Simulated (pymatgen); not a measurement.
# Solving a cubic structure from its powder pattern

Barium, with a density of 3.62 g/cm³, gives this powder pattern with Cu Kα radiation (1.5418 Å). What is its structure?

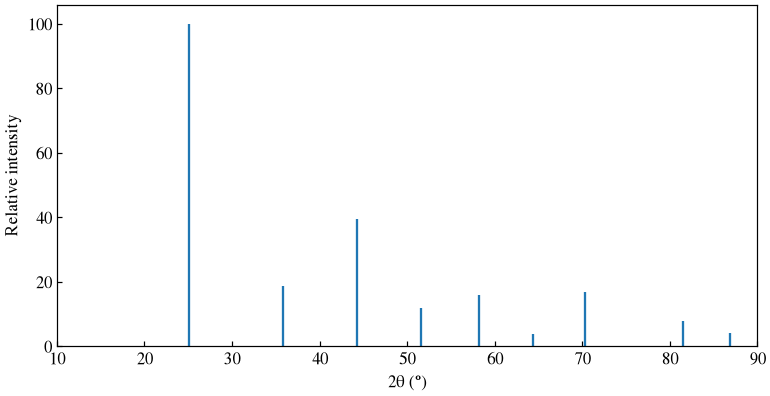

## Solution

1. With Cu Kα radiation (1.5418 Å) the first seven lines stand at 2θ = 25.12°, 35.83°, 44.26°, 51.57°, 58.20°, 64.38° and 70.26°. Their sin² θ stand to each other as 2, 4, 6, 8, 10, 12 and 14, sums of three squares. Only even sums occur, and they can't be halved, since 7 isn't a sum of three squares, so the lattice is body-centred cubic, with a = 5.013 Å.
2. An atom weighs 137.3 g/mol. With the density of 3.62 g/cm³ the cell holds ρa³N_A/M = 2.00 of them, so two.
3. Two atoms a cell is one on each lattice point, so nothing is left to place.

Barium is body-centred cubic, space group Im3̄m, a = 5.013 Å. Each atom has eight neighbours at √3a/2 = 4.34 Å. (The pattern is a simulation.)

Cost of the run (pymatgen, X-ray powder pattern, Ba): 3 s of wall time on 1 thread of Arm Neoverse N1, shared host.
